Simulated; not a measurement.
# Which axis? Three views of Zr₅Sn₃

Zr₅Sn₃ in the hexagonal space group P6₃/mcm, a = 8.522 Å and c = 5.797 Å. This is the relaxed structure, by r²SCAN.

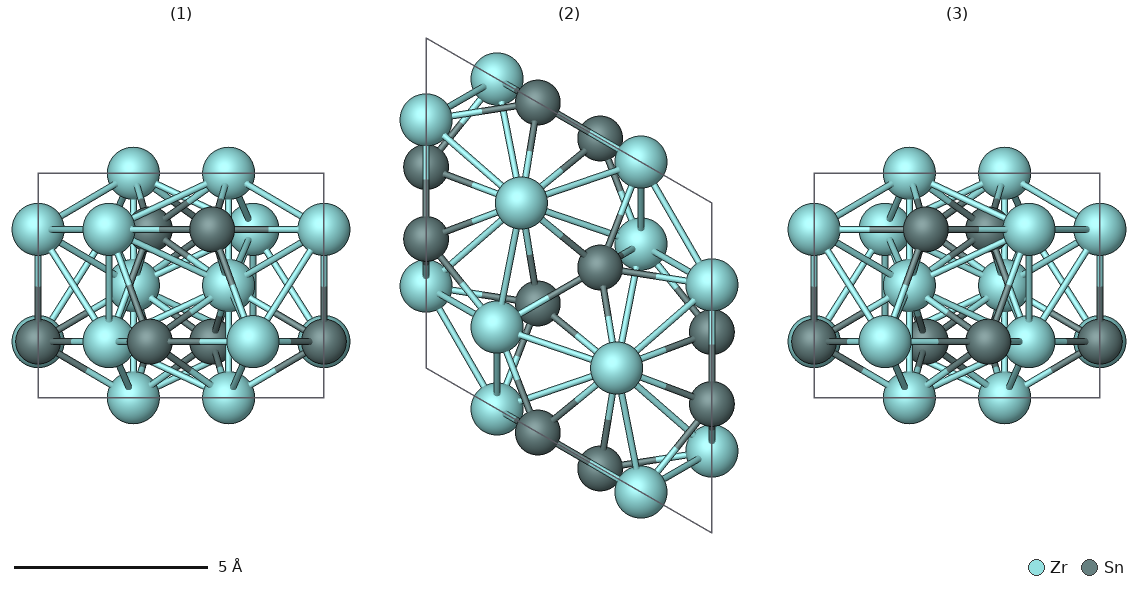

**Which panel looks down c?** Panel (2). Down c the outline of a hexagonal cell is a rhombus with angles of 60° and 120°, 8.52 Å on a side. The other two show rectangles of 7.38 by 5.80 Å, since a and b make an angle of 120° and so one of them is seen foreshortened.

Atoms that lie behind one another merge in such a view: the 26 balls drawn show at 18 places down a, 18 places down b and 22 places down c.

Measured cost: 2.6 min on 4 threads of Arm Neoverse V2, shared host (cell relaxation, r2SCAN, Zr5Sn3, 16 atoms, k-mesh 6×6×7, cutoff 500 eV).
